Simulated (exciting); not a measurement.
**A series of single points on CdRh$_{3}$**

System: CdRh$_{3}$ (4 atoms in the cell).
Method: Kohn-Sham DFT of a periodic cell, PBE, all-electron LAPW+lo, shipped species files, no spin polarisation (exciting sodium).

The 6 runs differ only in the geometry, by an even scaling of the cell at fixed fractional positions. The structure was made by swapping elements on the sites of another compound; it need not be a known phase.

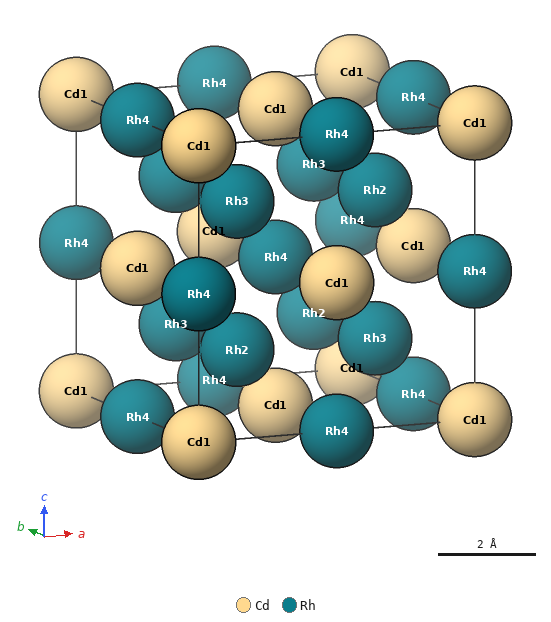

Figure 1. The structure of run 4 (spheres-only view of the cell 4 times as large as that of the calculation, set on its symmetry axes, seen slightly off an axis; atoms are numbered from 1 in the order of the input). An atom can appear more than once, as a periodic image.

**Input of run 4**
```
<input>
  <title>CdRh3</title>
  <structure speciespath="./" tshift="false">
    <crystal scale="1">
      <basevect>0.000000000000 5.901397368702 5.901397368702</basevect>
      <basevect>5.901397368702 0.000000000000 5.901397368702</basevect>
      <basevect>5.901397368702 5.901397368702 0.000000000000</basevect>
    </crystal>
    <species speciesfile="Cd.xml" rmt="2.3">
      <atom coord="0.000000000000 0.000000000000 0.000000000000"/>
    </species>
    <species speciesfile="Rh.xml" rmt="2.3">
      <atom coord="0.250000000000 0.250000000000 0.250000000000"/>
      <atom coord="0.750000000000 0.750000000000 0.750000000000"/>
      <atom coord="0.500000000000 0.500000000000 0.500000000000"/>
    </species>
  </structure>
  <groundstate do="fromscratch" ngridk="7 7 7" rgkmax="9" gmaxvr="14" lmaxapw="10" lmaxmat="10" lmaxvr="8" xctype="GGA_PBE" stype="Fermi Dirac" swidth="0.00183747" nempty="26" ValenceRelativity="iora*" epsengy="1e-05" epspot="1e-05" maxscl="60" tforce="true" outputlevel="normal"/>
</input>
```

Command:
```bash
OMP_NUM_THREADS=1 exciting_smp
```

Run 5 has the same physical settings and fractional positions; its lattice vectors (Å) are:
```
   0.000000    3.143567    3.143567
   3.143567    0.000000    3.143567
   3.143567    3.143567    0.000000
```

**Results, with one run withheld**

```csv
run,volume per atom (Å³),"free energy per atom, from the lowest run given (meV)"
1,14.314,66.20
2,14.619,35.91
3,14.923,14.43
4,15.228,2.60
5,15.532,?
6,15.837,0.00
```

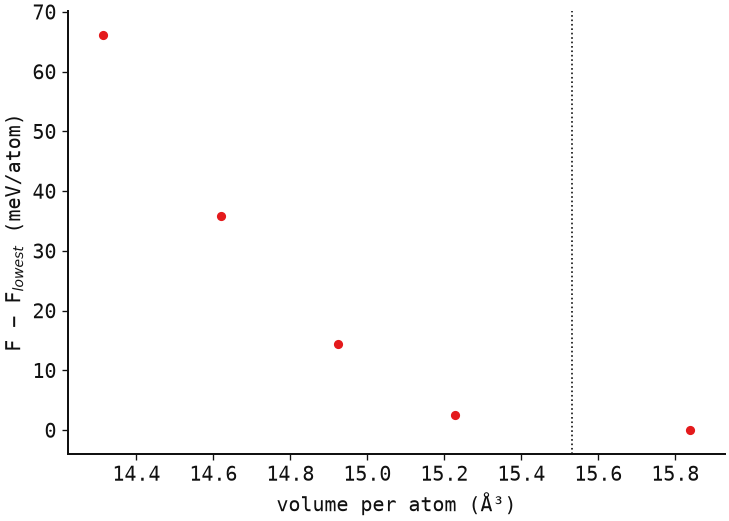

Figure 2. Free energy per atom of the runs given; the dotted line marks run 5.

Estimate the energy of run 5 from the others.

A cubic polynomial in V^(−2/3) (the Birch–Murnaghan form), fitted to the 5 runs given, misses them by at most 0.34 meV per atom. With x = V^(−2/3) − 0.16464 Å⁻², it reads F = 12.374 + 6801.7 x + 7.952e+05 x² + 1.6515e+06 x³ (meV per atom). At run 5 it gives −2.22 meV per atom, and the run itself gives −2.45. The fit has its minimum at 15.580 Å³ per atom, where V d²F/dV² gives 182 GPa: the bulk modulus at this level, since symmetry fixes the shape and the positions.

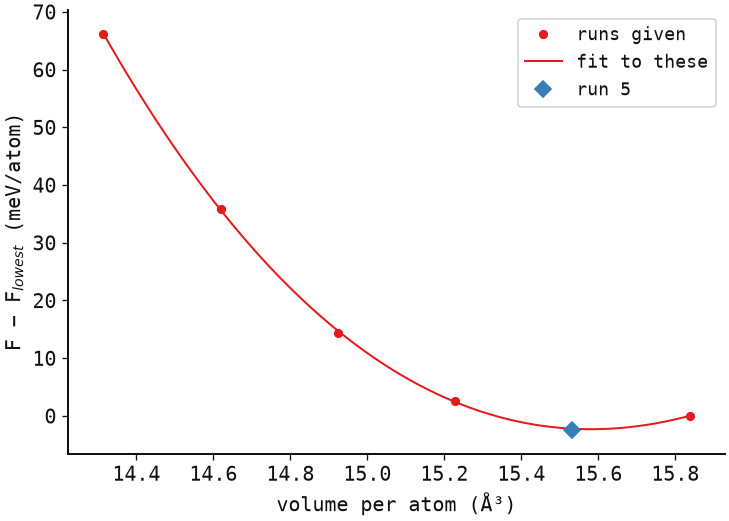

Figure 3. The fit and the withheld run.

**Some lines of the output (run 5)**
```
[...]
 DOS at Fermi energy (states/Ha/cell)       :       266.36537519
 Absolute change in total energy   (target) :  0.283381E-05  ( 0.100000E-04)
 Total energy                               :    -19951.79648673
 Fermi energy                               :         0.36822396
 DOS at Fermi energy (states/Ha/cell)       :       266.36534120
 Absolute change in total energy   (target) :  0.363803E-04  ( 0.100000E-04)
 Total energy                               :    -19951.79647836
 DOS at Fermi energy (states/Ha/cell)       :       266.36535549
 Absolute change in total energy   (target) :  0.836778E-05  ( 0.100000E-04)
 Total energy                               :    -19951.79647569
 DOS at Fermi energy (states/Ha/cell)       :       266.36536084
 Absolute change in total energy   (target) :  0.267124E-05  ( 0.100000E-04)
 Total energy                               :    -19951.79648369
 DOS at Fermi energy (states/Ha/cell)       :       266.36535319
```

Wall time of the runs with 4 atoms in the input: PBE equation of state (5 runs), 4.7 to 5.7 min each; PBE single point, 5 min. They ran on one thread of Arm Neoverse N1. This isn't a like-for-like benchmark. The hosts were shared, so the times are rough.
